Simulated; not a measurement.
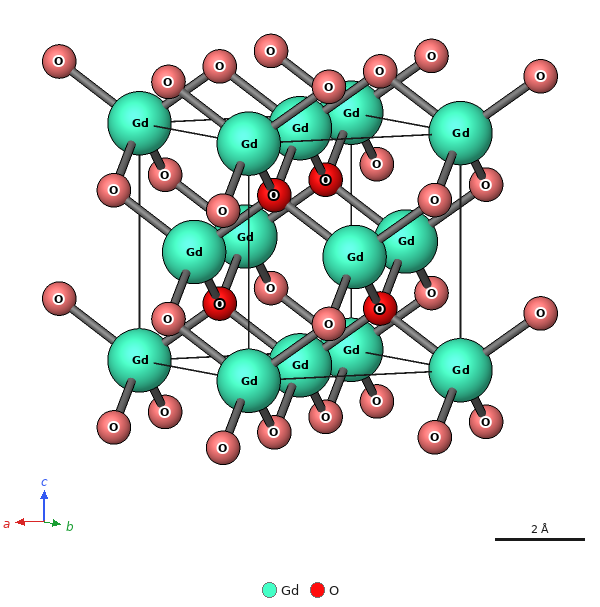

Fig. 1: The input geometry (ball-and-stick view of the cell 4 times as large as that of the calculation, set on its symmetry axes, seen at an oblique angle; neighbours outside the cell are drawn fainter). Near neighbours in the crystal (not all of them lie inside the picture): Gd has 4 O at 2.34 Å; O has 4 Gd at 2.34 Å.

# Single-point calculation of GdO

GdO (F-43m, 2 atoms in the cell), computed with DFT, LDA, plane waves, PAW.

The structure derives from an entry of the Crystallography Open Database. It belongs to a series of runs on one base structure; here: spiral at 0.25 of the way from GAMMA to K, mesh halved, PAW files.

Input file:
```yaml
crystal:
  lattice:
    - [0.0, 2.7, 2.7]
    - [2.7, 0.0, 2.7]
    - [2.7, 2.7, 0.0]
  atoms:
    - { symbol: Gd, position: [0.0, 0.0, 0.0], spin: 6.7, spin_axis: [1.0, 0.0, 0.0] }
    - { symbol: O, position: [0.25, 0.25, 0.25] }
magnetization:
  noncollinear: true
  spin_spiral: { q: [-0.09375, 0.0, 0.09375] }
kpoints:
  mp_grid: { grid: [5, 5, 5] }
scf:
  occupations: { method: fermi_dirac, width: 0.03 }
hamiltonian:
  xc: lda
  pseudopotentials: { kind: paw }
output:
  eigenvalues: false
```

Machine: 2 threads of Arm Neoverse V1, 24 GiB of memory available, shared host.

Launch command:
```bash
dft run input.yaml --threads 2 --pin off --max-ram 4096MiB --backend cpu --events-out ev --progress --plain --runs-dir out
```

The program's output:
```
settings of this run that can trade accuracy for cost: output.eigenvalues: false. Do not mix this run's numbers with those of runs without the same settings; the input reference describes each key
band count auto-derived: 38, from the close of a first SCF at 32 (N_el = 24.0; filled up to band 24; 32 by the electrons, moments and atoms)
Engine: dft, aarch64-unknown-linux-gnu
Pseudopotentials: kind: paw
Pseudopotential: Gd, paw, valence charge 18, recommended cutoff 420 eV (normal), Gd.paw
Pseudopotential: O, paw, valence charge 6, recommended cutoff 420 eV (normal), O.paw
Functional definition: SPW92
  exchange = slater_x
  correlation = pw_c
Crystal: 2 atoms, lattice volume = 39.366 Å³
Basis set: ecut = 420 eV, 749 PW (Γ)
Bands: 32, of which v1, the nominal top of the filled ones, is band 24 counted from 1 (23 counted from 0)
Symmetry: 2 space group operations
k-points: 39 of 125
Spin spiral: q = (-0.09375, 0, 0.09375) of the reciprocal vectors; moments are told in the frame that turns with it, a site's in that at the site
Non-local potential: Gd, projectors of the file, l = 0: 3, l = 1: 2, l = 2: 2, l = 3: 3
Non-local potential: O, projectors of the file, l = 0: 2, l = 1: 2, l = 2: 1
PAW form: soft (Blöchl's): semilocal exchange-correlation on the pseudo side does not see the compensation charge
PAW frozen core: Gd, regenerated for the run's functional, and the local potential with it (the file was generated under x = pbe(κ = 0.804, μ = 0.2195149727645171), c = pbe(β = 0.06672455060314922))
PAW frozen core: O, regenerated for the run's functional, and the local potential with it (the file was generated under x = pbe(κ = 0.804, μ = 0.2195149727645171), c = pbe(β = 0.06672455060314922))
PAW one-centre angular grid: Gd, 590 points (default); XC on 64 Gauss nodes
PAW one-centre angular grid: O, 110 points (default); XC on 64 Gauss nodes
Initial density: superposition of atomic densities (chi_scale 0.1, normalization cell, long waves kept (reshape's long-wave potential 0.00 eV rms))
Starting moments: Σ|m| = 6.7 μB on 1 of 2 sites
Initial wavefunctions: pseudopotential atomic-orbital guess
Functional: x = slater, c = lda
SCF iter   1: F=—  HF=-9684.669251 eV  |F-HF|=—  |Δ(HF+E_count)|=         —  Δρ=3.56e-1  dr2=1.47e1  dr2_m=1.15e1  ethr=3.10e-3  |M|=5.98e0 ∫|m|=6.04e0 μB  |m|>n=0.0e0 m-floor=0.0e0 τ_xc=4.8e-17  β_m=1.00  ⟨swp⟩=6.7  Hψ=5525  notcnv=0
preconditioner: auto → Kerker (q_TF=auto, 2.512 Å⁻¹)  [metal: Δε(μ)=0.005 eV  Ē_g=9.384 eV  σ=0.030 eV  W_gap=0.04  n_scr=14 (ndim 8)  ℏωp=27.8 eV  f_vac=0.000  D(μ)=21.19/eV (n_scr^D=608)]
spin=Noncollinear: Kerker preconditioning applied to the charge; magnetization (m_x, m_y, m_z) channels mix plain (no charge-response kernel on spin).
SCF iter   2: F=—  HF=-9682.950504 eV  |F-HF|=—  |Δ(HF+E_count)|=    1.72e0  Δρ=1.99e-1  dr2=1.27e0  dr2_m=3.63e0  ethr=3.10e-3  |M|=6.89e0 ∫|m|=7.02e0 μB  |m|>n=0.0e0 m-floor=0.0e0 τ_xc=1.8e-17  β_m=1.00  ⟨swp⟩=5.4  Hψ=3732  notcnv=0  defer=2
SCF iter   3: F=—  HF=-9681.816044 eV  |F-HF|=—  |Δ(HF+E_count)|=    1.13e0  Δρ=4.00e-2  dr2=8.97e-1  dr2_m=1.61e-1  ethr=3.10e-3  |M|=6.36e0 ∫|m|=6.50e0 μB  |m|>n=0.0e0 m-floor=0.0e0 τ_xc=1.7e-17  β_m=0.30  ⟨swp⟩=4.0  Hψ=3193  notcnv=0  defer=1
SCF iter   4: F=—  HF=-9683.401541 eV  |F-HF|=—  |Δ(HF+E_count)|=    1.59e0  Δρ=2.44e-2  dr2=1.42e-1  dr2_m=4.00e-2  ethr=3.10e-3  |M|=6.80e0 ∫|m|=6.94e0 μB  |m|>n=0.0e0 m-floor=0.0e0 τ_xc=9.9e-18  β_m=1.00  ⟨swp⟩=3.0  Hψ=1768  notcnv=0
SCF iter   5: F=—  HF=-9684.133685 eV  |F-HF|=—  |Δ(HF+E_count)|=   7.32e-1  Δρ=1.04e-2  dr2=4.03e-2  dr2_m=1.32e-2  ethr=5.91e-4  |M|=6.88e0 ∫|m|=7.01e0 μB  |m|>n=0.0e0 m-floor=0.0e0 τ_xc=6.8e-18  β_m=1.00  ⟨swp⟩=4.2  Hψ=3027  notcnv=0
SCF iter   6: F=—  HF=-9684.558209 eV  |F-HF|=—  |Δ(HF+E_count)|=   4.25e-1  Δρ=2.28e-2  dr2=2.00e-1  dr2_m=1.93e-2  ethr=1.68e-4  |M|=7.06e0 ∫|m|=7.18e0 μB  |m|>n=0.0e0 m-floor=0.0e0 τ_xc=5.0e-18  β_m=1.00  ⟨swp⟩=4.3  Hψ=3366  notcnv=0
SCF iter   7: F=—  HF=-9684.735295 eV  |F-HF|=—  |Δ(HF+E_count)|=   1.77e-1  Δρ=9.97e-3  dr2=3.49e-2  dr2_m=3.05e-3  ethr=1.68e-4  |M|=7.08e0 ∫|m|=7.21e0 μB  |m|>n=0.0e0 m-floor=0.0e0 τ_xc=4.2e-18  β_m=0.30  ⟨swp⟩=4.0  Hψ=3000  notcnv=0
SCF iter   8: F=—  HF=-9684.868573 eV  |F-HF|=—  |Δ(HF+E_count)|=   1.33e-1  Δρ=4.17e-3  dr2=6.72e-3  dr2_m=2.52e-3  ethr=1.45e-4  |M|=7.06e0 ∫|m|=7.18e0 μB  |m|>n=0.0e0 m-floor=0.0e0 τ_xc=3.5e-18  β_m=0.30  ⟨swp⟩=3.0  Hψ=2965  notcnv=0
Mixer restart at iter 8: flushing history
spin-set hold released at iteration 8 (site moments contracting): the magnetisation degrees of freedom join the quasi-Newton model from the next iteration; the mixer history was flushed
SCF iter   9: F=—  HF=-9684.938295 eV  |F-HF|=—  |Δ(HF+E_count)|=   6.97e-2  Δρ=5.31e-3  dr2=1.85e-3  dr2_m=2.97e-3  ethr=2.80e-5  |M|=7.03e0 ∫|m|=7.15e0 μB  |m|>n=0.0e0 m-floor=0.0e0 τ_xc=3.0e-18  β_m=0.61  ⟨swp⟩=3.7  Hψ=2839  notcnv=0
SCF iter  10: F=—  HF=-9685.043575 eV  |F-HF|=—  |Δ(HF+E_count)|=   1.05e-1  Δρ=2.00e-2  dr2=1.40e-1  dr2_m=1.60e-2  ethr=7.71e-6  |M|=7.21e0 ∫|m|=7.32e0 μB  |m|>n=0.0e0 m-floor=0.0e0 τ_xc=2.2e-18  β_m=0.44  ⟨swp⟩=6.9  Hψ=4272  notcnv=0
SCF iter  11: F=—  HF=-9685.010338 eV  |F-HF|=—  |Δ(HF+E_count)|=   3.32e-2  Δρ=2.54e-3  dr2=2.11e-3  dr2_m=5.89e-4  ethr=7.71e-6  |M|=7.09e0 ∫|m|=7.21e0 μB  |m|>n=0.0e0 m-floor=0.0e0 τ_xc=2.2e-18  β_m=0.72  ⟨swp⟩=5.3  Hψ=4023  notcnv=0
SCF iter  12: F=—  HF=-9685.010306 eV  |F-HF|=—  |Δ(HF+E_count)|=   3.17e-5  Δρ=1.34e-3  dr2=7.94e-4  dr2_m=1.63e-4  ethr=7.71e-6  |M|=7.10e0 ∫|m|=7.22e0 μB  |m|>n=0.0e0 m-floor=0.0e0 τ_xc=2.2e-18  β_m=0.86  ⟨swp⟩=2.2  Hψ=1367  notcnv=0
SCF iter  13: F=—  HF=-9685.010367 eV  |F-HF|=—  |Δ(HF+E_count)|=   6.10e-5  Δρ=3.56e-4  dr2=1.52e-5  dr2_m=1.27e-5  ethr=3.31e-6  |M|=7.11e0 ∫|m|=7.23e0 μB  |m|>n=0.0e0 m-floor=0.0e0 τ_xc=2.4e-18  β_m=0.93  ⟨swp⟩=3.6  Hψ=2574  notcnv=0
SCF iter  14: F=—  HF=-9685.010430 eV  |F-HF|=—  |Δ(HF+E_count)|=   6.30e-5  Δρ=2.39e-4  dr2=4.36e-6  dr2_m=5.57e-6  ethr=6.32e-8  |M|=7.12e0 ∫|m|=7.23e0 μB  |m|>n=0.0e0 m-floor=0.0e0 τ_xc=2.4e-18  β_m=0.95  ⟨swp⟩=3.2  Hψ=2394  notcnv=0
SCF iter  15: F=—  HF=-9685.010464 eV  |F-HF|=—  |Δ(HF+E_count)|=   3.39e-5  Δρ=2.57e-4  dr2=1.43e-5  dr2_m=6.09e-6  ethr=1.82e-8  |M|=7.13e0 ∫|m|=7.24e0 μB  |m|>n=0.0e0 m-floor=0.0e0 τ_xc=2.4e-18  β_m=0.98  ⟨swp⟩=3.1  Hψ=2319  notcnv=0
SCF iter  16: F=—  HF=-9685.010472 eV  |F-HF|=—  |Δ(HF+E_count)|=   8.64e-6  Δρ=1.81e-4  dr2=1.09e-5  dr2_m=3.03e-6  ethr=1.82e-8  |M|=7.13e0 ∫|m|=7.25e0 μB  |m|>n=0.0e0 m-floor=0.0e0 τ_xc=2.5e-18  β_m=0.99  ⟨swp⟩=2.5  Hψ=2195  notcnv=0
SCF iter  17: F=—  HF=-9685.010477 eV  |F-HF|=—  |Δ(HF+E_count)|=   5.01e-6  Δρ=6.46e-5  dr2=1.14e-6  dr2_m=3.84e-7  ethr=1.82e-8  |M|=7.14e0 ∫|m|=7.25e0 μB  |m|>n=0.0e0 m-floor=0.0e0 τ_xc=2.5e-18  β_m=0.97  ⟨swp⟩=3.2  Hψ=2329  notcnv=0
SCF iter  18: F=—  HF=-9685.010477 eV  |F-HF|=—  |Δ(HF+E_count)|=   6.16e-8  Δρ=1.69e-5  dr2=1.27e-7  dr2_m=1.97e-8  ethr=4.74e-9  |M|=7.14e0 ∫|m|=7.25e0 μB  |m|>n=0.0e0 m-floor=0.0e0 τ_xc=2.5e-18  β_m=0.99  ⟨swp⟩=2.1  Hψ=2203  notcnv=0
SCF iter  19: F=-9685.010477 eV  HF=-9685.010477 eV  |F-HF|=2.24e-8  |Δ(HF+E_count)|=   6.70e-8  Δρ=7.53e-6  dr2=2.44e-8  dr2_m=5.31e-9  ethr=4.17e-10  |M|=7.14e0 ∫|m|=7.25e0 μB  |m|>n=0.0e0 m-floor=0.0e0 τ_xc=2.5e-18  ⟨swp⟩=3.7  Hψ=3317  notcnv=0
SCF 1, on 32 bands, converged in 19 iterations: F = -9685.010477 eV; the run's SCF on all bands comes behind
  greatest PAW one-centre occupation: 0.989 electrons in one spin orbital (limit 2), on the Gd atom at site 0 (counted from 0), in its partial waves of l = 0
The result of the SCF on 32 bands, without forces or a stress, told ahead of the SCF on all bands, whose result is the run's:
SCF converged after 19 iterations
Magnetization: |M| = 7.1377 μB,  M = (+7.1377, +0.0001, +0.0000) μB
Absolute magnetization: 7.2503 μB (∫|m|, with the PAW one-centre terms)
  site 0: m = (+6.7069, -0.0000, +0.0000) μB, |m| = 6.7069 μB  (R = 0.96 Å)
  site 1: m = (-0.0324, +0.0000, +0.0000) μB, |m| = 0.0324 μB  (R = 0.96 Å)
Free energy (F): -9685.010477 eV
Harris-Foulkes:  -9685.010477 eV  (|F-HF|=2.24e-8)
Internal energy: -9685.001929 eV  (E = F + TS)
E sigma→0 (E₀):  -9685.006203 eV
Entropy (-TS):   -0.008548 eV (-4.274 meV/atom)
Fermi energy:    12.122681 eV
--- Per-component energies (eV) ---
  E_band       = -26.343558
  E_kinetic    = 573.901081
  E_local      = -2506.385694  (includes V_loc(G=0)·N_el)
  E_nonlocal   = 352.782097
  E_hartree    = 1023.922987
  E_xc         = -302.458353
  E_vxc        = -343.985008  (∫ρ·V_xc dr)
  E_paw        = -6396.510969  (= ΣΔE_a)
  E_vpaw       = -150.511620  (= ΣTr[D̂ρ^β])
  E_aug_tail   = 0.002454  (compensation charges beyond the density's cutoff)
  E_ewald      = -2431.631488
  E_core_change = 1.375955  (= ΣΔE_core)
  E_smearing   = -0.008548  (= −TS)
  E_closure    = -0.000000  (closes the sum)
  Σ components = -9685.010477   (vs F -9685.010477, Δ=0.00e0)
Bands: 38, of which v1, the nominal top of the filled ones, is band 24 counted from 1 (23 counted from 0)
Spin spiral: q = (-0.09375, 0, 0.09375) of the reciprocal vectors; moments are told in the frame that turns with it, a site's in that at the site
Initial density: handed on by an earlier stage of this run
Starting moments: Σ|m| = 6.7 μB on 1 of 2 sites; this step starts from the density that it was given
iter 1 solved again at ethr=2.76e-8 eV; its pass at ethr=3.10e-3 eV (dr2=6.63e-6 eV) is discarded
SCF iter   1: F=—  HF=-9685.010477 eV  |F-HF|=—  |Δ(HF+E_count)|=         —  Δρ=7.57e-6  dr2=2.61e-8  dr2_m=5.40e-9  ethr=2.76e-8  |M|=7.14e0 ∫|m|=7.25e0 μB  |m|>n=0.0e0 m-floor=0.0e0 τ_xc=2.5e-18  β_m=0.30  ⟨swp⟩=4.8  Hψ=12200  notcnv=0
preconditioner: auto → Kerker (q_TF=auto, 2.512 Å⁻¹)  [metal: Δε(μ)=0.012 eV  Ē_g=12.172 eV  σ=0.030 eV  W_gap=0.10  n_scr=14 (ndim 8)  ℏωp=27.8 eV  f_vac=0.015  D(μ)=2.93/eV (n_scr^D=26)]
spin=Noncollinear: Kerker preconditioning applied to the charge; magnetization (m_x, m_y, m_z) channels mix plain (no charge-response kernel on spin).
SCF iter   2: F=-9685.010477 eV  HF=-9685.010477 eV  |F-HF|=6.77e-10  |Δ(HF+E_count)|=   7.41e-8  Δρ=4.51e-6  dr2=7.95e-9  dr2_m=1.48e-9  ethr=1.09e-10  |M|=7.14e0 ∫|m|=7.25e0 μB  |m|>n=0.0e0 m-floor=0.0e0 τ_xc=2.5e-18  ⟨swp⟩=4.5  Hψ=4408  notcnv=0
SCF 2 converged in 2 iterations: F = -9685.010477 eV  dr2 = 7.95e-9
```

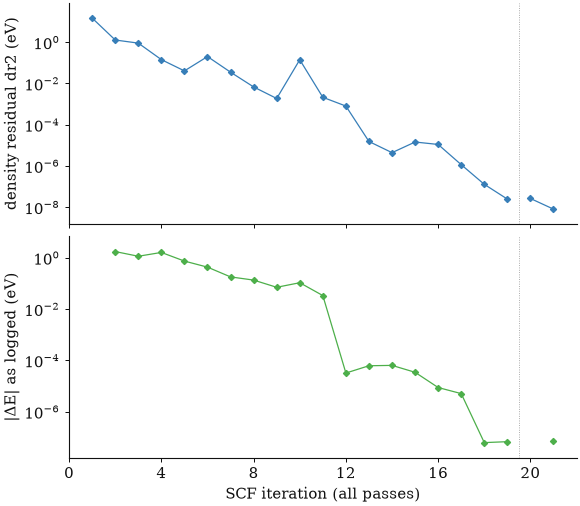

Fig. 2: Convergence of the self-consistent field: density residual dr2 and size of the energy change against the SCF iteration. The dotted line parts a first SCF on fewer bands from the closing SCF on all bands, which starts from the first one's density. The passes take 19 and 2 iterations.

```
SCF converged after 21 iterations (19 of them on 32 bands)
Magnetization: |M| = 7.1377 μB,  M = (+7.1377, +0.0001, +0.0000) μB
Absolute magnetization: 7.2502 μB (∫|m|, with the PAW one-centre terms)
  site 0: m = (+6.7068, -0.0000, +0.0000) μB, |m| = 6.7068 μB  (R = 0.96 Å)
  site 1: m = (-0.0324, +0.0000, +0.0000) μB, |m| = 0.0324 μB  (R = 0.96 Å)
Free energy (F): -9685.010477 eV
Harris-Foulkes:  -9685.010477 eV  (|F-HF|=6.77e-10)
Internal energy: -9685.001929 eV  (E = F + TS)
E sigma→0 (E₀):  -9685.006203 eV
Entropy (-TS):   -0.008548 eV (-4.274 meV/atom)
Fermi energy:    12.122605 eV
--- Per-component energies (eV) ---
  E_band       = -26.345504
  E_kinetic    = 573.900511
  E_local      = -2506.396065  (includes V_loc(G=0)·N_el)
  E_nonlocal   = 352.784383
  E_hartree    = 1023.931485
  E_xc         = -302.457981
  E_vxc        = -343.984507  (∫ρ·V_xc dr)
  E_paw        = -6396.511185  (= ΣΔE_a)
  E_vpaw       = -150.512647  (= ΣTr[D̂ρ^β])
  E_aug_tail   = 0.002454  (compensation charges beyond the density's cutoff)
  E_ewald      = -2431.631488
  E_core_change = 1.375955  (= ΣΔE_core)
  E_smearing   = -0.008548  (= −TS)
  E_closure    = 0.000000  (closes the sum)
  Σ components = -9685.010477   (vs F -9685.010477, Δ=0.00e0)
settings of this run that can trade accuracy for cost: output.eigenvalues: false. Do not mix this run's numbers with those of runs without the same settings; the input reference describes each key
```

Summary:

- outcome: converged
- space group (tolerance 0.01 Å): F-43m (216)
- electrons treated: 24
- free energy: −9685.0105 eV
- Fermi energy: 12.123 eV
- net moment of the cell: 7.14 μB
- integrated absolute moment: 7.25 μB
- wall time: 22 s (CPU time 44 s)
- peak memory: 0.4 GiB

Settings chosen away from the usual ones: spiral at 0.25 of the way from GAMMA to K, mesh halved, PAW files. These settings are looser than, or depart from, a standard set-up, so the numbers are not reference values for this system.
